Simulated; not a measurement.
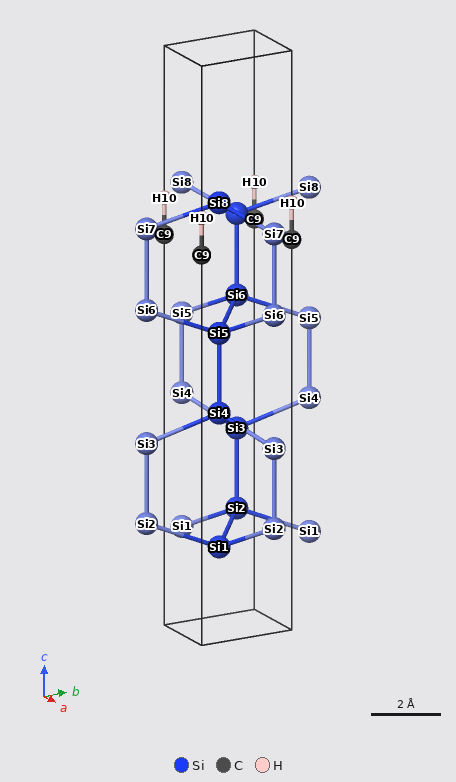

Figure 1. The structure as given in the input (ball-and-stick view of the cell of the calculation, with the vacuum cut short, seen slightly off an axis; neighbours outside the cell are drawn fainter; atoms are numbered from 1 in the order of the input). An atom can appear more than once, as a periodic image.

# Run report: CHSi₈, geometry relaxation (part 1 of 3)

The run: geometry relaxation of CHSi₈ (slab, 10 atoms in the cell). Method and program: DFT PBE, scalar-relativistic, plane waves, PAW, spin-polarised.

The structure derives from a Materials Project entry. The input holds or restrains some coordinates. Forces given for the steps count only the free coordinates. Figures and captions count atoms from 1; the log counts them from 0 in places.

**The program's output**
```
Engine: dft, aarch64-unknown-linux-gnu
Pseudopotentials: kind: paw
Pseudopotential: Si, paw, valence charge 4, recommended cutoff 420 eV (normal), Si.paw
Pseudopotential: C, paw, valence charge 4, recommended cutoff 420 eV (normal), C.paw
Pseudopotential: H, paw, valence charge 1, recommended cutoff 420 eV (normal), H.paw
Functional definition: PBE
  parameter kappa = 0.804
  parameter beta = 0.06672455060314922
  exchange = pbe_x(kappa = kappa, mu = beta*pi^2/3)
  correlation = pbe_c(beta = beta)
Crystal: 10 atoms, lattice volume = 344.852 Å³
Basis set: ecut = 420 eV, 6773 PW (Γ), exchange–correlation on 54×54×360 points (8 copies of the dense FFT grid, shifted against one another)
Bands: 29, of which v1, the nominal top of the filled ones, is band 19 counted from 1 (18 counted from 0)
Symmetry: 6 space group operations
k-points: 12 of 81 (time reversal used)
Non-local potential: Si, projectors of the file, l = 0: 2, l = 1: 2, l = 2: 2
Non-local potential: C, projectors of the file, l = 0: 2, l = 1: 2, l = 2: 1
Non-local potential: H, projectors of the file, l = 0: 2, l = 1: 1
PAW form: soft (Blöchl's): semilocal exchange-correlation on the pseudo side does not see the compensation charge
PAW one-centre angular grid: Si, 110 points (default); XC on 64 Gauss nodes
PAW one-centre angular grid: C, 110 points (default); XC on 64 Gauss nodes
PAW one-centre angular grid: H, 110 points (default); XC on 64 Gauss nodes
Initial density: superposition of atomic densities (neutral atoms: chi_scale 0, normalization atom)
Starting moments: Σ|m| = 1 μB on 1 of 10 sites
Initial wavefunctions: pseudopotential atomic-orbital guess
Functional: x = pbe(κ = 0.804, μ = 0.2195149727645171), c = pbe(β = 0.06672455060314922)
SCF iter   1: F=—  HF=-5348.232157 eV  |F-HF|=—  |Δ(HF+E_count)|=         —  Δρ=2.64e-2 (↑1.88e-2 ↓2.64e-2)  dr2=3.49e1  dr2_m=1.30e-1  M=0.328 μB ∫|m|=0.401 μB  β_m=0.30  ethr=3.10e-3  p=-0.000 e·Å  D=-2.22e-7 V/Å  ΔV_dip=0.00 eV  dr2_dipole=1.29e1  V_vac-E_F(+/−)=6.62/6.62 eV  ⟨swp⟩=9.2  Hψ=4816  notcnv=0  defer=12
efield: sawtooth ramp at fractional position 0.8198 (placed from the atoms, in the widest stretch of the axis that holds none; the zero of the levels goes with the place), width 0.0400; the density the first Hamiltonian is built on has a dipole p = -0.000 e·Å; the dipole correction subtracts the counter field D = -2.22e-7 V/Å, which shifts the + side's vacuum level by +0.00 eV against the − side's; the planar-averaged density in the ramp window peaks in size at 3.8e-7 e/Å³
preconditioner: auto → LDOS  [metal: Δε(μ)=0.041 eV  Ē_g=8.414 eV  σ=0.050 eV  W_gap=0.44  n_scr=16 (ndim 8)  ℏωp=12.1 eV  f_vac=0.455  D(μ)=3.36/eV (n_scr^D=10)]
spin=Collinear: LDOS preconditioning applied to the charge; magnetization (m = ρ↑ − ρ↓) channel mixes plain (no charge-response kernel on spin).
SCF iter   2: F=—  HF=-5346.925960 eV  |F-HF|=—  |Δ(HF+E_count)|=    1.31e0  Δρ=1.70e-2 (↑1.12e-2 ↓1.70e-2)  dr2=6.39e0  dr2_m=9.29e-2  M=0.240 μB ∫|m|=0.339 μB  β_m=0.30  ethr=3.10e-3  p=-0.031 e·Å  D=-1.60e-2 V/Å  ΔV_dip=0.43 eV  dr2_dipole=7.21e-1  V_vac-E_F(+/−)=6.37/5.94 eV  ⟨swp⟩=2.8  Hψ=1302  notcnv=0  defer=68  κ⁻¹=1.0e0(r=1)
SCF iter   3: F=—  HF=-5346.422802 eV  |F-HF|=—  |Δ(HF+E_count)|=   5.03e-1  Δρ=9.79e-3 (↑6.21e-3 ↓9.79e-3)  dr2=1.35e0  dr2_m=5.88e-2  M=0.216 μB ∫|m|=0.328 μB  β_m=0.30  ethr=3.10e-3  p=-0.031 e·Å  D=-1.64e-2 V/Å  ΔV_dip=0.44 eV  dr2_dipole=6.42e-2  V_vac-E_F(+/−)=6.01/5.57 eV  ⟨swp⟩=2.6  Hψ=1093  notcnv=0  defer=69  κ⁻¹=7.1e-3(r=2)
SCF iter   4: F=—  HF=-5346.229112 eV  |F-HF|=—  |Δ(HF+E_count)|=   1.94e-1  Δρ=4.05e-3 (↑4.05e-3 ↓3.27e-3)  dr2=1.38e-1  dr2_m=3.37e-2  M=0.257 μB ∫|m|=0.342 μB  β_m=0.30  ethr=3.10e-3  p=0.003 e·Å  D=1.61e-3 V/Å  ΔV_dip=-0.04 eV  dr2_dipole=3.85e-2  V_vac-E_F(+/−)=5.17/5.21 eV  ⟨swp⟩=2.7  Hψ=1127  notcnv=0  defer=72  κ⁻¹=7.7e-4(r=3)
SCF iter   5: F=—  HF=-5346.246818 eV  |F-HF|=—  |Δ(HF+E_count)|=   1.77e-2  Δρ=3.32e-3 (↑3.32e-3 ↓2.66e-3)  dr2=6.17e-2  dr2_m=2.27e-2  M=0.321 μB ∫|m|=0.387 μB  β_m=0.30  ethr=3.73e-4  p=0.010 e·Å  D=5.47e-3 V/Å  ΔV_dip=-0.15 eV  dr2_dipole=4.99e-4  V_vac-E_F(+/−)=5.01/5.16 eV  ⟨swp⟩=2.0  Hψ=752  notcnv=0  defer=71  κ⁻¹=8.2e-5(r=4)
SCF iter   6: F=—  HF=-5346.260441 eV  |F-HF|=—  |Δ(HF+E_count)|=   1.36e-2  Δρ=2.51e-3 (↑2.51e-3 ↓2.12e-3)  dr2=1.92e-2  dr2_m=1.59e-2  M=0.408 μB ∫|m|=0.448 μB  β_m=0.30  ethr=1.67e-4  p=0.015 e·Å  D=7.71e-3 V/Å  ΔV_dip=-0.21 eV  dr2_dipole=2.14e-3  V_vac-E_F(+/−)=4.71/4.92 eV  ⟨swp⟩=3.3  Hψ=1229  notcnv=0  defer=71  κ⁻¹=1.9e-5(r=5)
SCF iter   7: F=—  HF=-5346.271616 eV  |F-HF|=—  |Δ(HF+E_count)|=   1.12e-2  Δρ=2.24e-3 (↑2.07e-3 ↓2.24e-3)  dr2=1.01e-2  dr2_m=1.41e-2  M=0.550 μB ∫|m|=0.567 μB  β_m=0.72  ethr=5.19e-5  p=0.014 e·Å  D=7.11e-3 V/Å  ΔV_dip=-0.19 eV  dr2_dipole=3.39e-3  V_vac-E_F(+/−)=4.71/4.90 eV  ⟨swp⟩=1.3  Hψ=661  notcnv=0  defer=71
Mixer restart at iter 7: flushing history
spin-set hold released at iteration 7 (site moments contracting): the magnetisation degrees of freedom join the quasi-Newton model from the next iteration; the mixer history was flushed
SCF iter   8: F=—  HF=-5346.310470 eV  |F-HF|=—  |Δ(HF+E_count)|=   3.89e-2  Δρ=2.53e-3 (↑1.94e-3 ↓2.53e-3)  dr2=4.00e-2  dr2_m=1.50e-2  M=0.868 μB ∫|m|=0.873 μB  β_m=0.65  ethr=2.73e-5  p=0.013 e·Å  D=6.72e-3 V/Å  ΔV_dip=-0.18 eV  dr2_dipole=1.96e-2  V_vac-E_F(+/−)=4.69/4.87 eV  ⟨swp⟩=2.0  Hψ=1189  notcnv=0  defer=71  recentre
density mixer auto → msr1: a metal under ldos (density of states about μ 0.83 of a free-electron gas's, 16 screened modes)
SCF iter   9: F=—  HF=-5346.304832 eV  |F-HF|=—  |Δ(HF+E_count)|=   5.64e-3  Δρ=2.47e-3 (↑1.96e-3 ↓2.47e-3)  dr2=3.30e-2  dr2_m=1.51e-2  M=0.842 μB ∫|m|=0.847 μB  β_m=0.82  ethr=2.73e-5  p=0.011 e·Å  D=5.77e-3 V/Å  ΔV_dip=-0.15 eV  dr2_dipole=1.56e-2  V_vac-E_F(+/−)=4.68/4.83 eV  ⟨swp⟩=1.0  Hψ=657  notcnv=0  defer=71
SCF iter  10: F=—  HF=-5346.344750 eV  |F-HF|=—  |Δ(HF+E_count)|=   3.99e-2  Δρ=1.97e-3 (↑1.68e-3 ↓1.97e-3)  dr2=1.50e-2  dr2_m=1.01e-2  M=0.972 μB ∫|m|=0.981 μB  β_m=0.50  ethr=2.73e-5  p=0.008 e·Å  D=4.02e-3 V/Å  ΔV_dip=-0.11 eV  dr2_dipole=4.44e-3  V_vac-E_F(+/−)=4.66/4.77 eV  ⟨swp⟩=2.1  Hψ=1123  notcnv=0  defer=71
SCF iter  11: F=—  HF=-5346.383846 eV  |F-HF|=—  |Δ(HF+E_count)|=   3.91e-2  Δρ=6.73e-4 (↑4.28e-4 ↓6.73e-4)  dr2=1.95e-3  dr2_m=8.73e-4  M=1.014 μB ∫|m|=1.039 μB  β_m=0.73  ethr=2.73e-5  p=0.008 e·Å  D=4.02e-3 V/Å  ΔV_dip=-0.11 eV  dr2_dipole=1.69e-4  V_vac-E_F(+/−)=4.66/4.77 eV  ⟨swp⟩=3.2  Hψ=1592  notcnv=0  defer=76
SCF iter  12: F=—  HF=-5346.382808 eV  |F-HF|=—  |Δ(HF+E_count)|=   1.04e-3  Δρ=5.93e-4 (↑5.93e-4 ↓5.89e-4)  dr2=2.07e-3  dr2_m=9.97e-4  M=1.019 μB ∫|m|=1.057 μB  β_m=0.64  ethr=5.27e-6  p=0.009 e·Å  D=4.77e-3 V/Å  ΔV_dip=-0.13 eV  dr2_dipole=5.92e-4  V_vac-E_F(+/−)=4.63/4.76 eV  ⟨swp⟩=3.2  Hψ=1695  notcnv=0  defer=80
SCF iter  13: F=—  HF=-5346.385932 eV  |F-HF|=—  |Δ(HF+E_count)|=   3.12e-3  Δρ=1.90e-4 (↑1.83e-4 ↓1.90e-4)  dr2=7.40e-5  dr2_m=1.02e-4  M=1.013 μB ∫|m|=1.045 μB  β_m=0.82  ethr=5.27e-6  p=0.007 e·Å  D=3.79e-3 V/Å  ΔV_dip=-0.10 eV  dr2_dipole=1.32e-5  V_vac-E_F(+/−)=4.66/4.76 eV  ⟨swp⟩=2.1  Hψ=1044  notcnv=0  defer=80
SCF iter  14: F=—  HF=-5346.386191 eV  |F-HF|=—  |Δ(HF+E_count)|=   2.58e-4  Δρ=8.39e-5 (↑8.39e-5 ↓6.05e-5)  dr2=8.18e-5  dr2_m=1.55e-5  M=1.006 μB ∫|m|=1.037 μB  β_m=0.76  ethr=2.00e-7  p=0.007 e·Å  D=3.44e-3 V/Å  ΔV_dip=-0.09 eV  dr2_dipole=4.01e-5  V_vac-E_F(+/−)=4.66/4.75 eV  ⟨swp⟩=3.3  Hψ=1402  notcnv=0  defer=80
SCF iter  15: F=—  HF=-5346.386238 eV  |F-HF|=—  |Δ(HF+E_count)|=   4.73e-5  Δρ=2.95e-5 (↑2.95e-5 ↓1.29e-5)  dr2=3.47e-5  dr2_m=1.31e-6  M=1.006 μB ∫|m|=1.038 μB  β_m=0.88  ethr=2.00e-7  p=0.007 e·Å  D=3.50e-3 V/Å  ΔV_dip=-0.09 eV  dr2_dipole=2.42e-5  V_vac-E_F(+/−)=4.66/4.75 eV  ⟨swp⟩=2.2  Hψ=981  notcnv=0  defer=80
SCF iter  16: F=—  HF=-5346.386240 eV  |F-HF|=—  |Δ(HF+E_count)|=   2.30e-6  Δρ=1.32e-5 (↑1.28e-5 ↓1.32e-5)  dr2=2.16e-5  dr2_m=3.56e-7  M=1.006 μB ∫|m|=1.037 μB  β_m=0.78  ethr=4.22e-8  p=0.007 e·Å  D=3.56e-3 V/Å  ΔV_dip=-0.10 eV  dr2_dipole=1.33e-5  V_vac-E_F(+/−)=4.66/4.75 eV  ⟨swp⟩=17.5  Hψ=4462  notcnv=0
SCF iter  17: F=—  HF=-5346.386240 eV  |F-HF|=—  |Δ(HF+E_count)|=   3.10e-7  Δρ=1.45e-5 (↑1.45e-5 ↓7.94e-6)  dr2=9.24e-6  dr2_m=3.28e-7  M=1.005 μB ∫|m|=1.037 μB  β_m=0.65  ethr=4.22e-8  p=0.007 e·Å  D=3.57e-3 V/Å  ΔV_dip=-0.10 eV  dr2_dipole=7.68e-6  V_vac-E_F(+/−)=4.66/4.75 eV  ⟨swp⟩=6.8  Hψ=3039  notcnv=0
SCF iter  18: F=—  HF=-5346.386240 eV  |F-HF|=—  |Δ(HF+E_count)|=   2.26e-7  Δρ=5.51e-6 (↑5.51e-6 ↓4.72e-6)  dr2=1.27e-6  dr2_m=6.42e-8  M=1.005 μB ∫|m|=1.037 μB  β_m=0.71  ethr=2.50e-8  p=0.007 e·Å  D=3.68e-3 V/Å  ΔV_dip=-0.10 eV  dr2_dipole=8.01e-7  V_vac-E_F(+/−)=4.66/4.76 eV  ⟨swp⟩=6.4  Hψ=2497  notcnv=0
SCF iter  19: F=-5346.386240 eV  HF=-5346.386240 eV  |F-HF|=7.80e-9  |Δ(HF+E_count)|=   1.90e-7  Δρ=1.95e-6 (↑1.82e-6 ↓1.95e-6)  dr2=2.54e-8  dr2_m=9.83e-9  M=1.005 μB ∫|m|=1.037 μB  ethr=3.43e-9  p=0.007 e·Å  D=3.70e-3 V/Å  ΔV_dip=-0.10 eV  dr2_dipole=2.85e-9  V_vac-E_F(+/−)=4.66/4.76 eV  ⟨swp⟩=4.9  Hψ=2005  notcnv=0
SCF 1 converged in 19 iterations: F = -5346.386240 eV  dr2 = 2.54e-8
  greatest PAW one-centre occupation: 0.716 electrons in one spin orbital (limit 2), on the C atom at site 8 (counted from 0), in its partial waves of l = 0
relax step   1: F+E_penalty+E_count = -5346.38624028 eV  Δ(F+E_penalty+E_count) = +0.000e0 eV  max|allowed force component| = 7.987e-1 eV/Å  Δτ_max = 0.0000 Å  (19 SCF iters, dr2 threshold 1.56e-5 eV, accepted)
Initial density: handed on by an earlier stage of this run
Starting moments: Σ|m| = 1 μB on 1 of 10 sites; this step starts from the density that it was given
Initial wavefunctions: those handed on with the density
iter 1 solved again at ethr=6.75e-4 eV; its pass at ethr=3.10e-3 eV (dr2=2.50e-1 eV) is discarded
```

Run time: the PBE relaxation behind this (10 atoms in its input) took 6.8 min of wall time on one thread of Arm Neoverse V1, with a peak memory of 0.63 GiB. Command: `dft run input.yaml --threads 1 --pin off --max-ram 3072MiB --backend cpu --events-out ev --progress --plain --runs-dir out`. The host was shared, and the program was a development build.
